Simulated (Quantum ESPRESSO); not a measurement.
# Lattice vibrations of LiH along high-symmetry lines

LiH, cubic, space group Fm3̄m (No. 225), with a = 3.909 Å. Frequencies computed with LDA in Quantum ESPRESSO by linear response on a 4 × 4 × 4 mesh of wavevectors (a plane-wave cutoff of 1007 eV and 12 × 12 × 12 k-points), at the computed lattice constants. Acoustic and optical branches have colours of their own. The density of states beside it is slightly smoothed.

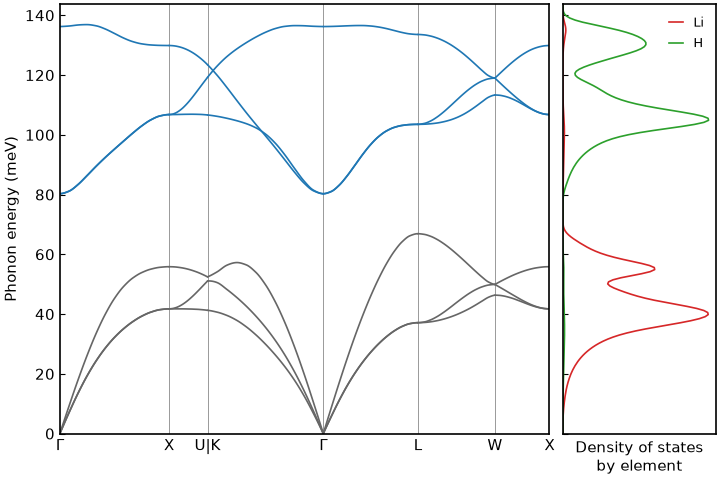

Six branches are drawn, three for each of the two atoms of the primitive cell. Between 66.9 and 80.3 meV there are no modes; this gap parts the acoustic from the optical branches. Li has most of the kinetic energy under the gap (nearly 100 %), H over it (nearly 100 %). Along Γ–X, for example, the two lowest branches coincide: they are the transverse acoustic pair, which reaches 41.7 meV at X. At 300 K the thermal energy kT corresponds to 25.9 meV; the harmonic heat capacity then reaches 52 % of the classical 3R per mole of atoms.

Wall times in the study that this comes from, which may hold more runs than are used here (LDA, LiH, 2 atoms, k-mesh 12×12×12, cutoff 74 Ry), on shared hosts:

| program | run | q-mesh | hardware | wall time |
| --- | --- | --- | --- | --- |
| Quantum ESPRESSO's pw.x | SCF | – | 4 MPI ranks of Arm Neoverse V2 | 1.6 s |
| Quantum ESPRESSO's ph.x | phonons by linear response | 4×4×4 | 4 MPI ranks of Arm Neoverse V2 | 4.6 min |
| Quantum ESPRESSO's matdyn.x | phonon dispersion | 4×4×4 | 1 thread of Arm Neoverse V2 | 0.46 s |

Each time is that of one step. Some steps read the files of earlier runs, which need not all be listed here.

[This study's Quantum ESPRESSO runs used version 7.5.]
